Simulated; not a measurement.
## Run report: SnSeS, geometry relaxation (part 1 of 2)

- system: SnSeS (slab, 3 atoms in the cell)
- method: DFT PBE+D3(BJ), scalar-relativistic, plane waves, PAW, no spin polarisation

The structure derives from a Materials Project entry. It belongs to a series of runs on one base structure; here: biaxial strain +0.040, atoms relaxed.

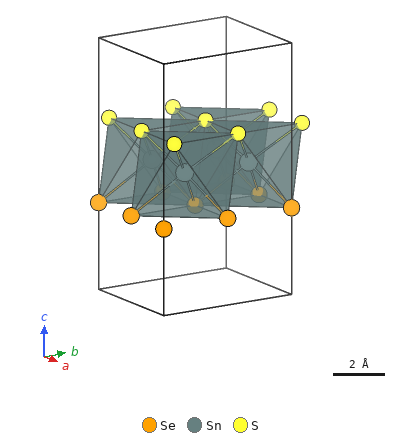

Figure 1. The starting structure (polyhedral view of the 2 × 2 repeat of the cell, with the vacuum cut short, seen slightly off an axis; polyhedra are completed across the faces of the cell). An atom can appear more than once, as a periodic image.

**Input**
```yaml
crystal:
  lattice:
    - [3.8948082408, 0.0, 0.0]
    - [-1.9474041204, 3.3730028794, 0.0]
    - [0.0, 0.0, 32.1465572598]
  atoms:
    - { symbol: Se, position: [0.0, 0.0, 0.4519669338] }
    - { symbol: Sn, position: [0.3333333333, 0.6666666667, 0.5023864084] }
    - { symbol: S, position: [0.6666666667, 0.3333333333, 0.5479054452] }
  periodic: [true, true, false]
basis:
  ecutwfc: 420
kpoints:
  mp_grid: { grid: [12, 12, 1] }
  band_path:
    path:
      - [0, 0, 0]
      - [0.5, 0, 0]
      - [0.3333333333333, 0.3333333333333, 0]
      - [0, 0, 0]
    npoints: 8
hamiltonian:
  xc: pbe
  dispersion: d3bj
scf:
  occupations: { method: gaussian, width: 0.02 }
output:
  forces: true
  stress: true
  eigenvalues: true
  write_density: true
  write_potential: true
  elf: true
  volumetric_format: npy
relax:
  adjacent_minimum: "off"
  f_tol: 0.01
  max_steps: 40
```

Run as:
```bash
dft run input.yaml --threads 1 --pin off --max-ram 3072MiB --backend cpu --events-out ev --progress --plain --runs-dir out
```

**What the program printed**
```
Warning: output.stress: scf.convergence.dr2_threshold = 1e-7 eV (the SCF's general default) is looser than the 3e-10 eV advised for a printed stress (1e-10 eV for each atom of the cell: 3). What an SCF threshold leaves in a stress goes as its square root, and in the free energy as the threshold itself, and one threshold admits the most on a small cell: of the crystals measured, under no hybrid functional and no lock of the moments, on runs that ended without the residual-converged pass, on stresses that held no estimate of that error, the worst erred by over 100 MPa in a component at 1e-7 eV an atom and by under 5 at 1e-10. Every solve of this run answers to scf.convergence.dr2_threshold, and the tensor of one is reported: a single SCF on the reported geometry and on this run's grids (its basis.xc_grid and basis.ecutrho_ratio typed), with scf.convergence.dr2_threshold at 3e-10 eV or tighter, prints it and tightens no other solve. Else set scf.convergence.dr2_threshold to 3e-10 eV or tighter. The threshold is an SCF's pass mark: one that does not reach it within its budget of iterations ends unconverged, or closes short of it on a stop that the run arms, and scf.convergence.dr2_threshold's page says what that costs each kind of run
Engine: dft, x86_64-unknown-linux-gnu
Pseudopotentials: kind: paw
Pseudopotential: Se, paw, valence charge 16, recommended cutoff 420 eV (normal), Se.paw
Pseudopotential: Sn, paw, valence charge 14, recommended cutoff 420 eV (normal), Sn.paw
Pseudopotential: S, paw, valence charge 6, recommended cutoff 420 eV (normal), S.paw
Functional definition: PBE
  parameter kappa = 0.804
  parameter beta = 0.06672455060314922
  exchange = pbe_x(kappa = kappa, mu = beta*pi^2/3)
  correlation = pbe_c(beta = beta)
Crystal: 3 atoms, lattice volume = 422.316 Å³
Basis set: ecut = 420 eV, 8375 PW (Γ), exchange–correlation on 54×54×432 points (8 copies of the dense FFT grid, shifted against one another)
Bands: 22, of which v1, the nominal top of the filled ones, is band 18 counted from 1 (17 counted from 0)
Symmetry: 6 space group operations
Space group: P3m1 (ITA 156), of the structure as read, at distance tolerance 7.5e-5 Å
k-points: 19 of 144 (time reversal used)
Non-local potential: Se, projectors of the file, l = 0: 2, l = 1: 2, l = 2: 3, l = 3: 1
Non-local potential: Sn, projectors of the file, l = 0: 2, l = 1: 2, l = 2: 2, l = 3: 2
Non-local potential: S, projectors of the file, l = 0: 2, l = 1: 2, l = 2: 2
PAW form: soft (Blöchl's): semilocal exchange-correlation on the pseudo side does not see the compensation charge
PAW one-centre angular grid: Se, 590 points (default); XC on 64 Gauss nodes
PAW one-centre angular grid: Sn, 590 points (default); XC on 64 Gauss nodes
PAW one-centre angular grid: S, 110 points (default); XC on 64 Gauss nodes
Initial density: superposition of atomic densities (neutral atoms: chi_scale 0, normalization atom), corrected by the library's trained network
Initial wavefunctions: pseudopotential atomic-orbital guess
Functional: x = pbe(κ = 0.804, μ = 0.2195149727645171), c = pbe(β = 0.06672455060314922)
SCF iter   1: F=—  HF=-12397.002824 eV  |F-HF|=—  |Δ(HF+E_count)|=         —  Δρ=1.24e-3  dr2=6.21e-2  ethr=1.77e-3  ⟨swp⟩=16.2  Hψ=3441  notcnv=0
preconditioner: auto → Resta (q_TF=auto, 1.810 Å⁻¹)  ε∞=1.6  [insulator: Δε(μ)=1.030 eV  Ē_g=9.053 eV  σ=0.020 eV  W_gap=1.00  n_scr=18 (ndim 8)  ℏωp=7.2 eV  f_vac=0.788  D(μ)=0.00/eV (n_scr^D=0)  ε∞_Penn≈1.6  vacuum switching on, ρ_ref=5.9e-3 e/Å³]
SCF iter   2: F=—  HF=-12397.022808 eV  |F-HF|=—  |Δ(HF+E_count)|=   2.00e-2  Δρ=2.57e-3  dr2=2.71e-1  ethr=1.73e-4  ⟨swp⟩=4.9  Hψ=1062  notcnv=0
SCF iter   3: F=—  HF=-12396.995381 eV  |F-HF|=—  |Δ(HF+E_count)|=   2.74e-2  Δρ=3.07e-4  dr2=5.56e-4  ethr=1.73e-4  ⟨swp⟩=3.8  Hψ=654  notcnv=0
SCF iter   4: F=—  HF=-12396.996014 eV  |F-HF|=—  |Δ(HF+E_count)|=   6.33e-4  Δρ=1.39e-4  dr2=1.30e-4  ethr=1.54e-6  ⟨swp⟩=3.5  Hψ=1052  notcnv=0
SCF iter   5: F=—  HF=-12396.996147 eV  |F-HF|=—  |Δ(HF+E_count)|=   1.33e-4  Δρ=5.06e-5  dr2=1.08e-5  ethr=3.62e-7  ⟨swp⟩=3.1  Hψ=854  notcnv=0
SCF iter   6: F=-12396.996156 eV  HF=-12396.996157 eV  |F-HF|=7.07e-7  |Δ(HF+E_count)|=   1.00e-5  Δρ=1.55e-5  dr2=2.16e-6  ethr=6.94e-9  ⟨swp⟩=21.2  Hψ=5268  notcnv=0
SCF 1 converged in 6 iterations: F = -12396.996156 eV  dr2 = 2.16e-6
  greatest PAW one-centre occupation: 1.000 electrons in one spin orbital (limit 2), on the Se atom at site 0 (counted from 0), in its partial waves of l = 2
relax step   1: F+E_penalty+E_count = -12396.99615584 eV  Δ(F+E_penalty+E_count) = +0.000e0 eV  max|allowed force component| = 4.349e-1 eV/Å  Δτ_max = 0.0000 Å  (6 SCF iters, dr2 threshold 2.50e-6 eV, accepted)
Initial density: handed on by an earlier stage of this run
Initial wavefunctions: those handed on with the density
iter 1 solved again at ethr=1.00e-4 eV; its pass at ethr=3.10e-3 eV (dr2=3.61e-2 eV) is discarded
SCF iter   1: F=—  HF=-12396.949902 eV  |F-HF|=—  |Δ(HF+E_count)|=         —  Δρ=3.02e-3  dr2=3.81e-2  ethr=1.00e-4  ⟨swp⟩=2.7  Hψ=2214  notcnv=0
preconditioner: auto → Resta (q_TF=auto, 1.810 Å⁻¹)  ε∞=1.6  [insulator: Δε(μ)=1.409 eV  Ē_g=9.516 eV  σ=0.020 eV  W_gap=1.00  n_scr=18 (ndim 8)  ℏωp=7.2 eV  f_vac=0.797  D(μ)=0.00/eV (n_scr^D=0)  ε∞_Penn≈1.6  vacuum switching on, ρ_ref=6.6e-3 e/Å³]
SCF iter   2: F=—  HF=-12396.940005 eV  |F-HF|=—  |Δ(HF+E_count)|=   9.90e-3  Δρ=1.32e-3  dr2=5.66e-3  ethr=1.00e-4  ⟨swp⟩=3.0  Hψ=694  notcnv=0
SCF iter   3: F=—  HF=-12396.939099 eV  |F-HF|=—  |Δ(HF+E_count)|=   9.06e-4  Δρ=4.68e-4  dr2=3.24e-3  ethr=1.57e-5  ⟨swp⟩=3.0  Hψ=795  notcnv=0
SCF iter   4: F=—  HF=-12396.938962 eV  |F-HF|=—  |Δ(HF+E_count)|=   1.37e-4  Δρ=2.88e-4  dr2=2.62e-3  ethr=8.99e-6  ⟨swp⟩=3.0  Hψ=722  notcnv=0
SCF iter   5: F=—  HF=-12396.938682 eV  |F-HF|=—  |Δ(HF+E_count)|=   2.81e-4  Δρ=9.27e-5  dr2=7.01e-5  ethr=7.29e-6  ⟨swp⟩=2.2  Hψ=615  notcnv=0
SCF iter   6: F=—  HF=-12396.938670 eV  |F-HF|=—  |Δ(HF+E_count)|=   1.14e-5  Δρ=4.11e-5  dr2=2.57e-5  ethr=1.95e-7  ⟨swp⟩=3.1  Hψ=774  notcnv=0
SCF iter   7: F=-12396.938668 eV  HF=-12396.938669 eV  |F-HF|=9.52e-7  |Δ(HF+E_count)|=   8.42e-7  Δρ=1.22e-5  dr2=1.45e-6  ethr=3.28e-8  ⟨swp⟩=19.6  Hψ=5146  notcnv=0
SCF 2 converged in 7 iterations: F = -12396.938668 eV  dr2 = 1.45e-6
relax step   2: F+E_penalty+E_count = -12396.93866839 eV  Δ(F+E_penalty+E_count) = +5.749e-2 eV  max|allowed force component| = 8.463e-1 eV/Å  Δτ_max = 0.1479 Å  (7 SCF iters, dr2 threshold 1.18e-5 eV, rejected (line search))
SCF iter   1: F=—  HF=-12397.022411 eV  |F-HF|=—  |Δ(HF+E_count)|=         —  Δρ=1.98e-3  dr2=1.66e-2  ethr=4.44e-4  ⟨swp⟩=5.2  Hψ=1414  notcnv=0
preconditioner: auto → Resta (q_TF=auto, 1.810 Å⁻¹)  ε∞=1.6  [insulator: Δε(μ)=1.134 eV  Ē_g=9.208 eV  σ=0.020 eV  W_gap=1.00  n_scr=18 (ndim 8)  ℏωp=7.2 eV  f_vac=0.789  D(μ)=0.00/eV (n_scr^D=0)  ε∞_Penn≈1.6  vacuum switching on, ρ_ref=6.1e-3 e/Å³]
SCF iter   2: F=—  HF=-12397.018628 eV  |F-HF|=—  |Δ(HF+E_count)|=   3.78e-3  Δρ=9.43e-4  dr2=5.55e-3  ethr=4.60e-5  ⟨swp⟩=3.4  Hψ=911  notcnv=0
SCF iter   3: F=—  HF=-12397.019701 eV  |F-HF|=—  |Δ(HF+E_count)|=   1.07e-3  Δρ=7.23e-4  dr2=1.78e-2  ethr=1.54e-5  ⟨swp⟩=4.4  Hψ=830  notcnv=0  recentre
SCF iter   4: F=—  HF=-12397.017857 eV  |F-HF|=—  |Δ(HF+E_count)|=   1.84e-3  Δρ=2.24e-4  dr2=4.53e-4  ethr=1.54e-5  ⟨swp⟩=3.4  Hψ=652  notcnv=0
SCF iter   5: F=—  HF=-12397.017807 eV  |F-HF|=—  |Δ(HF+E_count)|=   5.03e-5  Δρ=8.30e-5  dr2=2.90e-5  ethr=1.26e-6  ⟨swp⟩=2.7  Hψ=609  notcnv=0
SCF iter   6: F=—  HF=-12397.017839 eV  |F-HF|=—  |Δ(HF+E_count)|=   3.23e-5  Δρ=2.33e-5  dr2=2.81e-6  ethr=8.05e-8  ⟨swp⟩=2.9  Hψ=699  notcnv=0
iter 7 did not close the SCF: its close was put off until two iterations running show no level that it waits for move by more than its bar (scf_convergence_deferred on its scf_iter line)
SCF iter   7: F=-12397.017840 eV  HF=-12397.017840 eV  |F-HF|=9.50e-8  |Δ(HF+E_count)|=   7.27e-7  Δρ=3.93e-6  dr2=6.05e-8  ethr=2.78e-10  ⟨swp⟩=15.6  Hψ=4600  notcnv=0
SCF iter   8: F=-12397.017840 eV  HF=-12397.017840 eV  |F-HF|=1.50e-9  |Δ(HF+E_count)|=   1.09e-7  Δρ=1.00e-6  dr2=8.95e-9  ethr=1.68e-10  ⟨swp⟩=9.2  Hψ=2991  notcnv=0
SCF 3 converged in 8 iterations: F = -12397.017840 eV  dr2 = 8.95e-9
relax step   3: F+E_penalty+E_count = -12397.01784020 eV  Δ(F+E_penalty+E_count) = -2.168e-2 eV  max|allowed force component| = 7.841e-2 eV/Å  Δτ_max = 0.0532 Å  (8 SCF iters, accepted)
SCF iter   1: F=—  HF=-12397.018113 eV  |F-HF|=—  |Δ(HF+E_count)|=         —  Δρ=1.02e-4  dr2=3.44e-4  ethr=3.68e-7  ⟨swp⟩=3.0  Hψ=1171  notcnv=0
preconditioner: auto → Resta (q_TF=auto, 1.810 Å⁻¹)  ε∞=1.6  [insulator: Δε(μ)=1.133 eV  Ē_g=9.217 eV  σ=0.020 eV  W_gap=1.00  n_scr=18 (ndim 8)  ℏωp=7.2 eV  f_vac=0.790  D(μ)=0.00/eV (n_scr^D=0)  ε∞_Penn≈1.6  vacuum switching on, ρ_ref=6.2e-3 e/Å³]
SCF iter   2: F=—  HF=-12397.018177 eV  |F-HF|=—  |Δ(HF+E_count)|=   6.45e-5  Δρ=1.90e-4  dr2=1.20e-3  ethr=3.68e-7  ⟨swp⟩=3.6  Hψ=974  notcnv=0
SCF iter   3: F=—  HF=-12397.018048 eV  |F-HF|=—  |Δ(HF+E_count)|=   1.29e-4  Δρ=3.62e-5  dr2=9.78e-6  ethr=3.68e-7  ⟨swp⟩=2.6  Hψ=683  notcnv=0
SCF iter   4: F=-12397.018047 eV  HF=-12397.018047 eV  |F-HF|=9.53e-8  |Δ(HF+E_count)|=   1.56e-6  Δρ=6.48e-6  dr2=2.45e-7  ethr=1.07e-9  ⟨swp⟩=17.4  Hψ=4716  notcnv=0
SCF 4 converged in 4 iterations: F = -12397.018047 eV  dr2 = 2.45e-7
relax step   4: F+E_penalty+E_count = -12397.01804659 eV  Δ(F+E_penalty+E_count) = -2.064e-4 eV  max|allowed force component| = 1.067e-2 eV/Å  Δτ_max = 0.0031 Å  (4 SCF iters, dr2 threshold 3.84e-7 eV, accepted)
SCF iter   1: F=—  HF=-12397.018069 eV  |F-HF|=—  |Δ(HF+E_count)|=         —  Δρ=1.86e-5  dr2=9.65e-6  ethr=2.54e-7  ⟨swp⟩=2.0  Hψ=831  notcnv=0
preconditioner: auto → Resta (q_TF=auto, 1.810 Å⁻¹)  ε∞=1.6  [insulator: Δε(μ)=1.140 eV  Ē_g=9.217 eV  σ=0.020 eV  W_gap=1.00  n_scr=18 (ndim 8)  ℏωp=7.2 eV  f_vac=0.790  D(μ)=0.00/eV (n_scr^D=0)  ε∞_Penn≈1.6  vacuum switching on, ρ_ref=6.2e-3 e/Å³]
SCF iter   2: F=—  HF=-12397.018054 eV  |F-HF|=—  |Δ(HF+E_count)|=   1.51e-5  Δρ=3.14e-5  dr2=3.14e-5  ethr=2.68e-8  ⟨swp⟩=2.9  Hψ=772  notcnv=0
SCF iter   3: F=—  HF=-12397.018051 eV  |F-HF|=—  |Δ(HF+E_count)|=   3.27e-6  Δρ=7.88e-6  dr2=7.05e-7  ethr=2.68e-8  ⟨swp⟩=2.6  Hψ=520  notcnv=0
SCF iter   4: F=-12397.018051 eV  HF=-12397.018051 eV  |F-HF|=4.03e-9  |Δ(HF+E_count)|=   9.02e-8  Δρ=1.98e-6  dr2=2.28e-8  ethr=2.78e-10  ⟨swp⟩=14.8  Hψ=4531  notcnv=0
SCF 5 converged in 4 iterations: F = -12397.018051 eV  dr2 = 2.28e-8
relax step   5: F+E_penalty+E_count = -12397.01805056 eV  Δ(F+E_penalty+E_count) = -3.968e-6 eV  max|allowed force component| = 1.718e-4 eV/Å  Δτ_max = 0.0005 Å  (4 SCF iters, accepted)
```

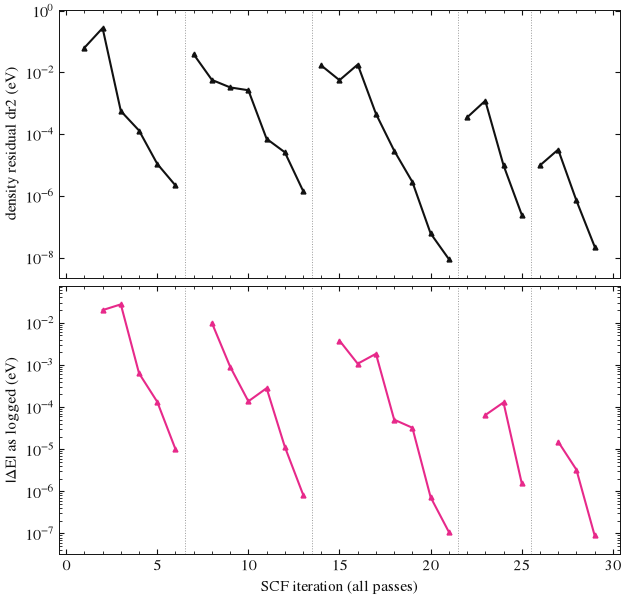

Figure 2. Convergence of the self-consistent field: density residual dr2 and size of the energy change against the SCF iteration. The dotted lines part the SCF passes of the relaxation: geometry steps, rejected trials and re-solves on a re-selected basis. The 5 passes take 4 to 8 iterations each, 29 in all.

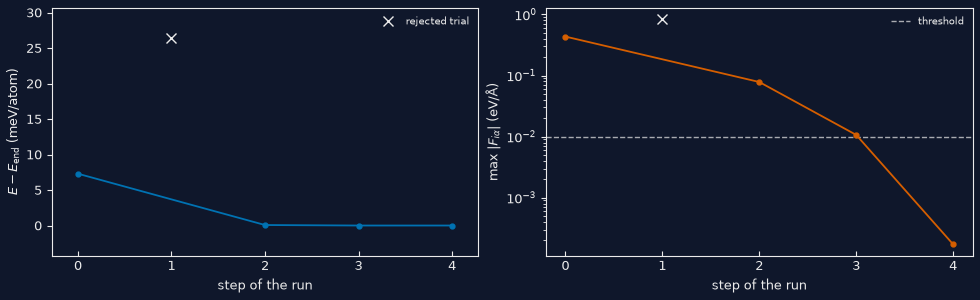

Figure 3. Progress of the relaxation, step by step (the first geometry is step 0 here and step 1 in the log).

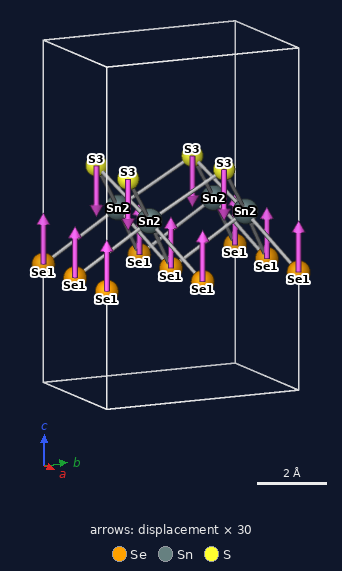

Figure 4. The starting structure with the displacements as pink arrows, magnified 30 times (ball-and-stick view of the 2 × 2 repeat of the cell, with the vacuum cut short, seen slightly off an axis). The energy falls by 7.3 meV per atom in 4 geometry steps. Largest force component: 0.43 eV/Å at the start, 0.00017 eV/Å at the end. The line search rejected the trial step at point 1 (counted from 0) and went back. The largest moves, 0.051 Å, are those of Se1 and S3. By element the largest moves are Se 0.051 Å, S 0.051 Å. Sn stays in place. The lattice vectors keep their values. Distances before and after: Se1–Sn2 2.772 → 2.742 Å, Sn2–S3 2.683 → 2.656 Å. (Atoms are counted from 1 in the order of the input.)

Run time: the PBE+D3(BJ) relaxation behind this (3 atoms in its input) took 64 s (wall time) on one thread of Intel Xeon 6975P-C (Granite Rapids), with a peak memory of 0.64 GiB. The host was shared with other jobs. The program was a development build.
